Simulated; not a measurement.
# GdN: spin-wave dispersion

GdN (space group Fm3̄m, No. 225), with a = 4.999 Å. Magnons computed with PBEsol with a Hubbard term (U − J = 6.0 eV on Gd, a chosen value on which the result depends), from exchange couplings between the atomic moments.

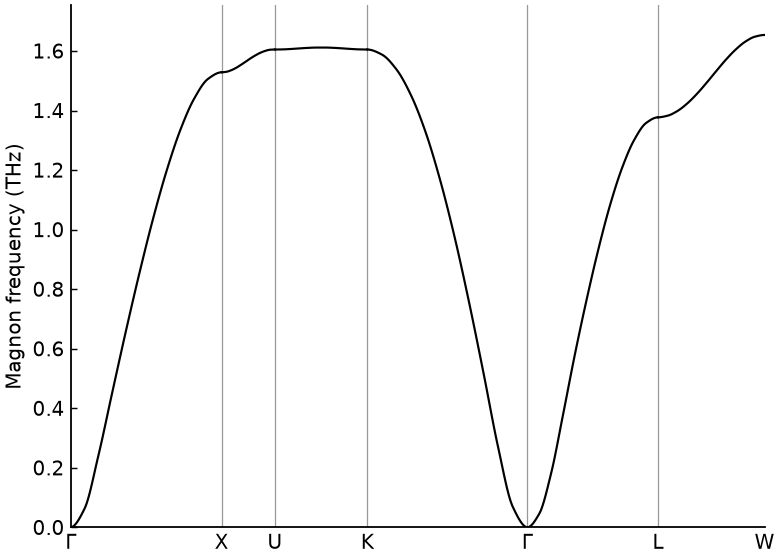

The order computed is ferromagnetic, with moments of 6.93 μB on Gd. Of the magnetic orders that were compared for this material it has the lowest energy; the real crystal may still order differently. The one branch reaches up to 1.65 THz, at W. From Γ towards X the energy starts as the square of the wavevector, as it should in a ferromagnet. Spin–orbit coupling, which would open a small gap at Γ, and the damping by electron–hole excitations are left out. In a metal that damping can wash out the upper part of the spectrum.

The run (SCF, exchange couplings and bands, from a saved state, PBEsol+U, spin-polarised, GdN, 2 atoms, k-mesh 10×10×10, cutoff 420 eV) took 5.4 min on 4 threads of Arm Neoverse N1, shared host. The earlier runs whose files it reads are not counted.
